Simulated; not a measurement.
## Single-point calculation, with input and output: GdAl3Pd2

The run: single-point calculation of GdAl3Pd2 (P6/mmm, 6 atoms in the cell). Method and program: DFT PBE, scalar-relativistic, plane waves, PAW, spin-polarised.

The structure derives from an entry of the Crystallography Open Database. Figures and captions count atoms from 1; the log counts them from 0 in places.

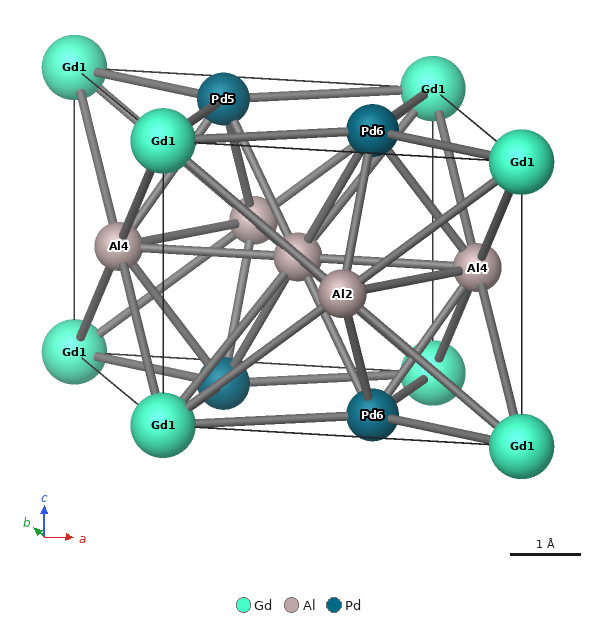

Figure 1. The structure (ball-and-stick view of the cell of the calculation, seen slightly off an axis; atoms are numbered from 1 in the order of the input). An atom can appear more than once, as a periodic image.

## Input
```yaml
crystal:
  lattice:
    - [5.41031664, 0.0, 0.0]
    - [-2.70515832, 4.68547165, 0.0]
    - [0.0, 0.0, 4.20803364]
  atoms:
    - { symbol: Gd, position: [0.0, 0.0, 0.0], spin: 7.0 }
    - { symbol: Al, position: [0.5, 0.0, 0.5] }
    - { symbol: Al, position: [0.5, 0.5, 0.5] }
    - { symbol: Al, position: [0.0, 0.5, 0.5] }
    - { symbol: Pd, position: [0.3333333333, 0.6666666667, 0.0] }
    - { symbol: Pd, position: [0.6666666667, 0.3333333333, 0.0] }
basis:
  ecutwfc: 420
kpoints:
  mp_grid: { grid: [6, 6, 4] }
hamiltonian:
  xc: pbe
scf:
  occupations: { method: gaussian, width: 0.1 }
  lower_state_search: "off"
output:
  forces: true
  stress: true
  eigenvalues: true
  populations: true
  hubbard: { sites: [{ species: Gd, l: f }] }
magnetization:
  spin_polarized: true
```

Launch command:
```bash
dft run input.yaml --threads 8 --pin off --max-ram 14336MiB --backend cpu --events-out ev --progress --plain --runs-dir out
```

## Log
```
Gd: projections on atomic orbitals take those of the free atom [Kr 4d10] 4f7 5s2 5p6 5d1 6s2, of charge +0.00 (hamiltonian.pseudopotentials.projection_atoms); the dataset's partial waves leave at most 2.5e-4 of an orbital's norm unspanned inside its sphere
Engine: dft, x86_64-unknown-linux-gnu
Pseudopotentials: kind: paw
Pseudopotential: Gd, paw, valence charge 18, recommended cutoff 420 eV (normal), Gd.paw
Pseudopotential: Al, paw, valence charge 3, recommended cutoff 420 eV (normal), Al.paw
Pseudopotential: Pd, paw, valence charge 18, recommended cutoff 420 eV (normal), Pd.paw
Functional definition: PBE
  parameter kappa = 0.804
  parameter beta = 0.06672455060314922
  exchange = pbe_x(kappa = kappa, mu = beta*pi^2/3)
  correlation = pbe_c(beta = beta)
Crystal: 6 atoms, lattice volume = 106.673 Å³
Basis set: ecut = 420 eV, 2061 PW (Γ), exchange–correlation on 80×80×60 points (8 copies of the dense FFT grid, shifted against one another)
Bands: 42, of which v1, the nominal top of the filled ones, is band 32 counted from 1 (31 counted from 0)
Symmetry: 24 space group operations
Space group: P6/mmm (ITA 191), of the structure as read, at distance tolerance 4.7e-5 Å
Magnetic group: BNS 191.233 (UNI 1463), of the structure as read, at distance tolerance 4.7e-5 Å
k-points: 21 of 144
Non-local potential: Gd, projectors of the file, l = 0: 3, l = 1: 2, l = 2: 2, l = 3: 3
Non-local potential: Al, projectors of the file, l = 0: 2, l = 1: 2, l = 2: 1
Non-local potential: Pd, projectors of the file, l = 0: 2, l = 1: 2, l = 2: 2, l = 3: 1
PAW form: soft (Blöchl's): semilocal exchange-correlation on the pseudo side does not see the compensation charge
PAW one-centre angular grid: Gd, 590 points (default); XC on 64 Gauss nodes
PAW one-centre angular grid: Al, 110 points (default); XC on 64 Gauss nodes
PAW one-centre angular grid: Pd, 590 points (default); XC on 64 Gauss nodes
Initial density: superposition of atomic densities (chi_scale 0.1, normalization cell, long waves kept (reshape's long-wave potential 0.00 eV rms))
Starting moments: Σ|m| = 7 μB on 1 of 6 sites
Initial wavefunctions: pseudopotential atomic-orbital guess
Functional: x = pbe(κ = 0.804, μ = 0.2195149727645171), c = pbe(β = 0.06672455060314922)
SCF iter   1: F=—  HF=-24952.887886 eV  |F-HF|=—  |Δ(HF+E_count)|=         —  Δρ=5.15e-1 (↑2.78e-1 ↓5.15e-1)  dr2=1.06e3  dr2_m=2.51e1  M=0.934 μB ∫|m|=1.664 μB  β_m=0.02  ethr=3.10e-3  ⟨swp⟩=6.7  Hψ=6958  notcnv=0
Mixer restart at iter 1: flushing history
preconditioner: auto → Kerker (q_TF=auto, 2.499 Å⁻¹)  [metal: Δε(μ)=0.031 eV  Ē_g=7.699 eV  σ=0.100 eV  W_gap=0.17  n_scr=26 (ndim 8)  ℏωp=23.3 eV  f_vac=0.000  D(μ)=6.67/eV (n_scr^D=70)]
spin=Collinear: Kerker preconditioning applied to the charge; magnetization (m = ρ↑ − ρ↓) channel mixes plain (no charge-response kernel on spin).
SCF iter   2: F=—  HF=-24932.094455 eV  |F-HF|=—  |Δ(HF+E_count)|=    2.08e1  Δρ=4.87e-1 (↑2.54e-1 ↓4.87e-1)  dr2=9.00e2  dr2_m=2.35e1  M=1.050 μB ∫|m|=1.418 μB  β_m=0.02  ethr=3.10e-3  ⟨swp⟩=2.8  Hψ=3472  notcnv=0  defer=148
Mixer restart at iter 2: flushing history
SCF iter   3: F=—  HF=-24914.448022 eV  |F-HF|=—  |Δ(HF+E_count)|=    1.76e1  Δρ=4.32e-1 (↑2.29e-1 ↓4.32e-1)  dr2=7.21e2  dr2_m=1.80e1  M=1.410 μB ∫|m|=1.562 μB  β_m=0.03  ethr=3.10e-3  ⟨swp⟩=2.8  Hψ=3478  notcnv=0  defer=144
Mixer restart at iter 3: flushing history
SCF iter   4: F=—  HF=-24905.049657 eV  |F-HF|=—  |Δ(HF+E_count)|=    9.40e0  Δρ=1.80e-1 (↑1.64e-1 ↓1.80e-1)  dr2=1.01e2  dr2_m=1.63e1  M=6.775 μB ∫|m|=7.327 μB  β_m=0.20  ethr=3.10e-3  ⟨swp⟩=3.1  Hψ=3534  notcnv=0  defer=132
Mixer restart at iter 4: flushing history
SCF iter   5: F=—  HF=-24900.860716 eV  |F-HF|=—  |Δ(HF+E_count)|=    4.19e0  Δρ=1.62e-1 (↑1.30e-1 ↓1.62e-1)  dr2=5.94e1  dr2_m=1.33e1  M=7.044 μB ∫|m|=7.427 μB  β_m=0.15  ethr=3.10e-3  ⟨swp⟩=3.3  Hψ=3225  notcnv=0  defer=80
Mixer restart at iter 5: flushing history
SCF iter   6: F=—  HF=-24898.718021 eV  |F-HF|=—  |Δ(HF+E_count)|=    2.14e0  Δρ=1.43e-1 (↑1.11e-1 ↓1.43e-1)  dr2=4.42e1  dr2_m=1.02e1  M=7.058 μB ∫|m|=7.395 μB  β_m=0.22  ethr=3.10e-3  ⟨swp⟩=2.2  Hψ=2514  notcnv=0  defer=80
Mixer restart at iter 6: flushing history
SCF iter   7: F=—  HF=-24896.292039 eV  |F-HF|=—  |Δ(HF+E_count)|=    2.43e0  Δρ=1.17e-1 (↑8.80e-2 ↓1.17e-1)  dr2=2.86e1  dr2_m=6.69e0  M=7.084 μB ∫|m|=7.353 μB  β_m=0.35  ethr=3.10e-3  ⟨swp⟩=2.1  Hψ=2722  notcnv=0  defer=128
Mixer restart at iter 7: flushing history
SCF iter   8: F=—  HF=-24893.868355 eV  |F-HF|=—  |Δ(HF+E_count)|=    2.42e0  Δρ=8.14e-2 (↑5.95e-2 ↓8.14e-2)  dr2=1.44e1  dr2_m=3.11e0  M=7.086 μB ∫|m|=7.289 μB  β_m=0.61  ethr=3.10e-3  ⟨swp⟩=2.4  Hψ=2790  notcnv=0  defer=130
Mixer restart at iter 8: flushing history
SCF iter   9: F=—  HF=-24892.182488 eV  |F-HF|=—  |Δ(HF+E_count)|=    1.69e0  Δρ=3.98e-2 (↑2.88e-2 ↓3.98e-2)  dr2=4.76e0  dr2_m=5.72e-1  M=7.021 μB ∫|m|=7.174 μB  β_m=0.30  ethr=3.10e-3  ⟨swp⟩=2.5  Hψ=3322  notcnv=0  defer=103
Mixer restart at iter 9: flushing history
spin-set hold released at iteration 9 (site moments contracting): the magnetisation degrees of freedom join the quasi-Newton model from the next iteration; the mixer history was flushed
SCF iter  10: F=—  HF=-24893.609179 eV  |F-HF|=—  |Δ(HF+E_count)|=    1.43e0  Δρ=3.26e-2 (↑2.00e-2 ↓3.26e-2)  dr2=1.00e0  dr2_m=4.71e-1  M=7.090 μB ∫|m|=7.223 μB  β_m=0.65  ethr=3.10e-3  ⟨swp⟩=2.4  Hψ=2859  notcnv=0  defer=100
SCF iter  11: F=—  HF=-24896.090094 eV  |F-HF|=—  |Δ(HF+E_count)|=    2.48e0  Δρ=3.19e-2 (↑2.52e-2 ↓3.19e-2)  dr2=4.68e0  dr2_m=7.17e-2  M=6.898 μB ∫|m|=7.023 μB  β_m=0.55  ethr=1.59e-3  ⟨swp⟩=2.9  Hψ=3903  notcnv=0  defer=108
SCF iter  12: F=—  HF=-24895.574333 eV  |F-HF|=—  |Δ(HF+E_count)|=   5.16e-1  Δρ=1.02e-2 (↑6.04e-3 ↓1.02e-2)  dr2=2.78e-1  dr2_m=5.13e-3  M=7.170 μB ∫|m|=7.261 μB  β_m=0.46  ethr=1.59e-3  ⟨swp⟩=3.5  Hψ=3794  notcnv=0  defer=105
SCF iter  13: F=—  HF=-24895.494154 eV  |F-HF|=—  |Δ(HF+E_count)|=   8.02e-2  Δρ=5.56e-3 (↑2.05e-3 ↓5.56e-3)  dr2=6.52e-2  dr2_m=3.55e-3  M=7.153 μB ∫|m|=7.248 μB  β_m=0.73  ethr=4.41e-4  ⟨swp⟩=2.6  Hψ=3355  notcnv=0  defer=112
SCF iter  14: F=—  HF=-24895.480078 eV  |F-HF|=—  |Δ(HF+E_count)|=   1.41e-2  Δρ=6.65e-3 (↑7.69e-4 ↓6.65e-3)  dr2=4.54e-2  dr2_m=1.03e-2  M=7.102 μB ∫|m|=7.186 μB  β_m=0.68  ethr=1.03e-4  ⟨swp⟩=2.3  Hψ=2987  notcnv=0  defer=112
SCF iter  15: F=—  HF=-24895.476943 eV  |F-HF|=—  |Δ(HF+E_count)|=   3.13e-3  Δρ=2.59e-3 (↑4.12e-4 ↓2.59e-3)  dr2=7.56e-3  dr2_m=1.42e-3  M=7.118 μB ∫|m|=7.203 μB  β_m=0.84  ethr=7.20e-5  ⟨swp⟩=2.0  Hψ=2196  notcnv=0  defer=112
SCF iter  16: F=—  HF=-24895.476932 eV  |F-HF|=—  |Δ(HF+E_count)|=   1.09e-5  Δρ=1.21e-3 (↑1.65e-4 ↓1.21e-3)  dr2=1.85e-3  dr2_m=3.37e-4  M=7.120 μB ∫|m|=7.205 μB  β_m=0.88  ethr=1.20e-5  ⟨swp⟩=2.0  Hψ=2088  notcnv=0  defer=112
SCF iter  17: F=—  HF=-24895.476735 eV  |F-HF|=—  |Δ(HF+E_count)|=   1.98e-4  Δρ=3.35e-4 (↑6.00e-5 ↓3.35e-4)  dr2=1.70e-4  dr2_m=2.67e-5  M=7.122 μB ∫|m|=7.206 μB  β_m=0.78  ethr=2.94e-6  ⟨swp⟩=1.5  Hψ=1987  notcnv=0  defer=112
SCF iter  18: F=—  HF=-24895.476702 eV  |F-HF|=—  |Δ(HF+E_count)|=   3.31e-5  Δρ=2.11e-5 (↑9.78e-6 ↓2.11e-5)  dr2=1.30e-6  dr2_m=1.00e-7  M=7.124 μB ∫|m|=7.207 μB  β_m=0.89  ethr=2.70e-7  ⟨swp⟩=1.9  Hψ=2257  notcnv=0  defer=112
SCF iter  19: F=—  HF=-24895.476720 eV  |F-HF|=—  |Δ(HF+E_count)|=   1.87e-5  Δρ=3.26e-6 (↑2.68e-6 ↓3.26e-6)  dr2=4.60e-8  dr2_m=1.60e-9  M=7.124 μB ∫|m|=7.207 μB  β_m=0.94  ethr=1.59e-10  ⟨swp⟩=11.6  Hψ=9270  notcnv=0
SCF iter  20: F=-24895.476720 eV  HF=-24895.476720 eV  |F-HF|=3.22e-9  |Δ(HF+E_count)|=  1.27e-10  Δρ=1.30e-6 (↑8.41e-7 ↓1.30e-6)  dr2=5.30e-9  dr2_m=1.38e-10  M=7.124 μB ∫|m|=7.207 μB  ethr=7.30e-11  ⟨swp⟩=1.7  Hψ=4796  notcnv=0
SCF 1 converged in 20 iterations: F = -24895.476720 eV  dr2 = 5.30e-9
  greatest PAW one-centre occupation: 0.999 electrons in one spin orbital (limit 2), on the Pd atom at site 5 (counted from 0), in its partial waves of l = 0
```

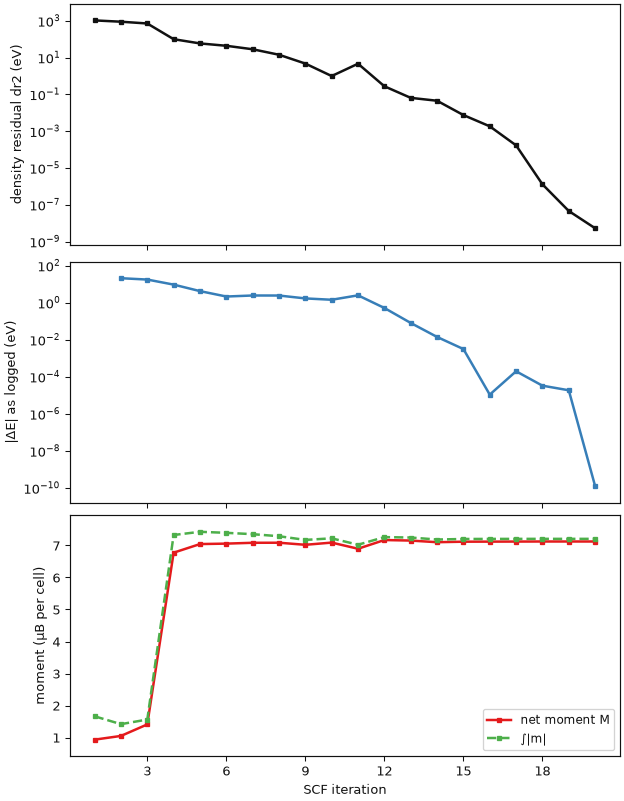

Figure 2. Convergence of the self-consistent field: density residual dr2, size of the energy change and magnetic moment against the SCF iteration. The residual comes down, with one marked jump up, by a factor of about 5, at step 11. The net moment goes from 0.9 to 7.1 μB per cell.

```
SCF converged after 20 iterations
Magnetization: 7.1240 μB (35.0620 up, 27.9380 down)
Absolute magnetization: 7.2103 μB (∫|ρ↑−ρ↓|, with the PAW one-centre terms)
Spin contamination: 0.0789 ħ² per cell (⟨S²⟩ above its minimum at these occupations)
Per-site moments (μB) at R_I (Å): [(6.994828214859016, 1.288504704129179), (-0.002849064495676699, 1.080890163986723), (-0.0028490644956769492, 1.0808901639867232), (-0.002849064495676597, 1.0808901639867228), (-0.0032840034988778264, 1.080890163986723), (-0.003284003498878464, 1.0808901639867228)]
Free energy (F): -24895.476720 eV
Harris-Foulkes:  -24895.476720 eV  (|F-HF|=3.22e-9)
Internal energy: -24895.459135 eV  (E = F + TS)
E sigma→0 (E₀):  -24895.467928 eV
Entropy (-TS):   -0.017585 eV (-2.931 meV/atom)
Fermi energy:    12.916696 eV
--- Per-component energies (eV) ---
  E_band       = -489.240488
  E_kinetic    = 1503.088158
  E_local      = -7866.366740  (includes V_loc(G=0)·N_el)
  E_nonlocal   = 750.264953
  E_hartree    = 3332.398044
  E_xc         = -693.450531
  E_vxc        = -767.889540  (∫ρ·V_xc dr)
  E_paw        = -15351.397994  (= ΣΔE_a)
  E_vpaw       = -773.140452  (= ΣTr[D̂ρ^β])
  E_aug_tail   = 0.000411  (compensation charges beyond the density's cutoff)
  E_ewald      = -6569.995436
  E_smearing   = -0.017585  (= −TS)
  E_closure    = 0.000000  (closes the sum)
  Σ components = -24895.476720   (vs F -24895.476720, Δ=0.00e0)
--- Forces (eV/Å), atoms counted from 1 ---
  atom   1  Gd     0.00000000    -0.00000000     0.00000000
  atom   2  Al     0.00000000     0.00000000     0.00000000
  atom   3  Al     0.00000000     0.00000000     0.00000000
  atom   4  Al     0.00000000     0.00000000     0.00000000
  atom   5  Pd     0.00000000     0.00000000    -0.00000000
  atom   6  Pd     0.00000000    -0.00000000     0.00000000
  max |Σ_I F_I| component: 1.31e-30 eV/Å
--- Stress (GPa, compression-positive) ---
        0.725594       0.000000      -0.000000
        0.000000       0.725594      -0.000000
       -0.000000      -0.000000       2.149958
  P = ⅓ Tr σ = 1.2004 GPa (12.004 kbar)
--- Band table (eV; the first three rows and the last of 42) ---
  k-point 0 ↑: bands = ["-71.9070", "-71.9026", "-37.7635", "-37.7567", "-37.5895", "-37.5895", "-37.5535", "-37.5535", "-31.9497", "-9.3520", "-9.3520", "-9.3492", "3.5795", "7.3359", "8.4167", "8.4167", "8.4618", "8.4930", "8.4930", "8.5065", "8.5300", "8.5418", "8.9037", "8.9037", "8.9906", "8.9906", "9.5247", "9.5247", "9.7019", "9.7019", "10.7565", "10.7565", "12.1538", "12.2221", "12.6454", "12.7326", "12.7326", "15.3033", "15.3033", "16.4125", "16.7912", "16.7912"]
  k-point 1 ↑: bands = ["-71.9070", "-71.9026", "-37.7643", "-37.7571", "-37.5894", "-37.5894", "-37.5535", "-37.5535", "-31.9484", "-9.3922", "-9.3472", "-9.3472", "4.1607", "7.9798", "8.0765", "8.0765", "8.2412", "8.5011", "8.5011", "8.5230", "8.5315", "8.5423", "8.6638", "8.6638", "9.1650", "9.1650", "9.3538", "9.3538", "9.8546", "9.8546", "10.0290", "11.4374", "11.4374", "11.8672", "12.5555", "12.5555", "13.6369", "15.8577", "15.8577", "16.0454", "16.1768", "16.1768"]
  k-point 2 ↑: bands = ["-71.9070", "-71.9026", "-37.7652", "-37.7575", "-37.5893", "-37.5893", "-37.5535", "-37.5535", "-31.9472", "-9.4348", "-9.3424", "-9.3424", "5.1872", "7.1430", "7.8176", "7.8176", "8.5059", "8.5128", "8.5128", "8.5283", "8.5428", "8.6398", "8.6398", "8.9210", "8.9210", "9.3262", "9.4523", "9.4523", "9.7042", "9.8282", "9.9128", "9.9128", "12.3808", "12.3808", "12.3913", "12.3913", "14.6753", "14.6753", "15.2822", "15.4877", "17.0211", "17.7701"]
  k-point 20 ↓: bands = ["-71.9082", "-71.9082", "-37.7609", "-37.7609", "-37.5988", "-37.5772", "-37.5772", "-37.5558", "-28.8665", "-7.2087", "-7.1168", "-7.1168", "6.2316", "6.2316", "7.2934", "8.6119", "8.6119", "8.8641", "9.4711", "9.4711", "9.4853", "9.4853", "9.7945", "10.7690", "10.9237", "10.9237", "11.3712", "11.9848", "13.5437", "13.5437", "13.7201", "13.7602", "13.7602", "13.7921", "13.8454", "14.0139", "14.0139", "15.8673", "15.8673", "17.1310", "17.9234", "18.5155"]
--- Löwdin populations: 6 sites ---
  site symbol       q [e]    m [muB]
     0     Gd     17.6864     7.1236
     1     Al      3.4454    -0.0006
     2     Al      3.4454    -0.0006
     3     Al      3.4454    -0.0006
     4     Pd     17.3075     0.0003
     5     Pd     17.3075     0.0003
  spilling = 0.005755 (of n_electrons = 63.000000)
--- Occupation matrices: 1 shell (Löwdin-built; ε = 2.00e-2, provisional) ---
  Gd0 f_4F: site group D6h (6/mmm)
  Gd0 f_4F up     Tr n = 6.9952  λ = 0.999 0.999 0.999 0.999 0.999 1.000 1.000  [7× z3 0.14 E1u(0.29)]
  Gd0 f_4F dn     Tr n = 0.1123  λ = 0.011 0.012 0.012 0.012 0.020 0.020 0.025  [7× z3 0.14 E1u(0.29)]
  Tr n, λ and their labels are of the run-group-symmetrised matrices; stabiliser: 24 of 48 elements of G0×{1,Θ} (closed), max defect 5.4e-15 at τ = 4.2e-3
```

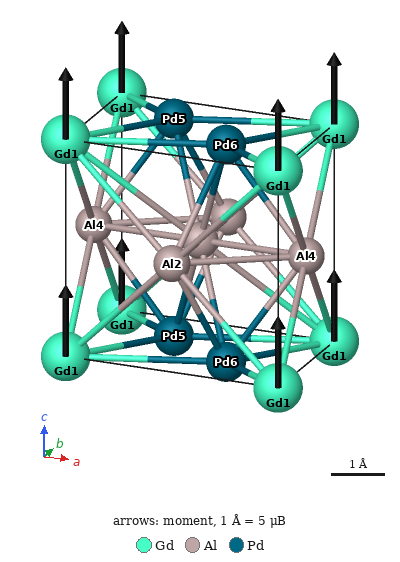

Figure 3. Magnetic moments of the sites as black arrows (ball-and-stick view of the cell of the calculation, seen slightly off an axis; atoms are numbered from 1 in the order of the input); small moments hardly show. The run is collinear, so the axis drawn is arbitrary. Site moments: Gd1 (6.99 μB). They are counted near the atoms and needn't add up to the moment of the cell.

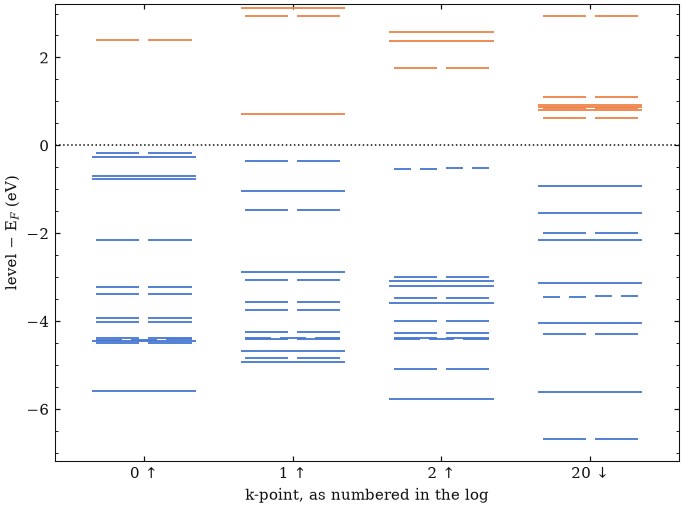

Figure 4. Kohn–Sham levels near the Fermi level (dotted) at the few k-points that the log prints; levels within 0.02 eV of each other stand side by side. The system is metallic on the full mesh.

## Summary

| quantity | value |
| --- | --- |
| outcome | converged |
| space group (tolerance 0.01 Å) | P6/mmm (191) |
| electrons treated | 63 |
| free energy | −24895.4767 eV |
| Fermi energy | 12.917 eV |
| gap on the k-point mesh | none (metallic) |
| net moment of the cell | 7.12 μB |
| integrated absolute moment | 7.21 μB |
| pressure | 1.20 GPa |
| largest force (length of the vector) | under 0.001 eV/Å |
| hardware | 8 threads of AMD EPYC (Zen 5), 32 GiB of memory available, shared host |
| wall time | 1.5 s (CPU time 9.9 s) |
| peak memory | 0.69 GiB |

## Remarks

The electronic state found may not be the lowest one.
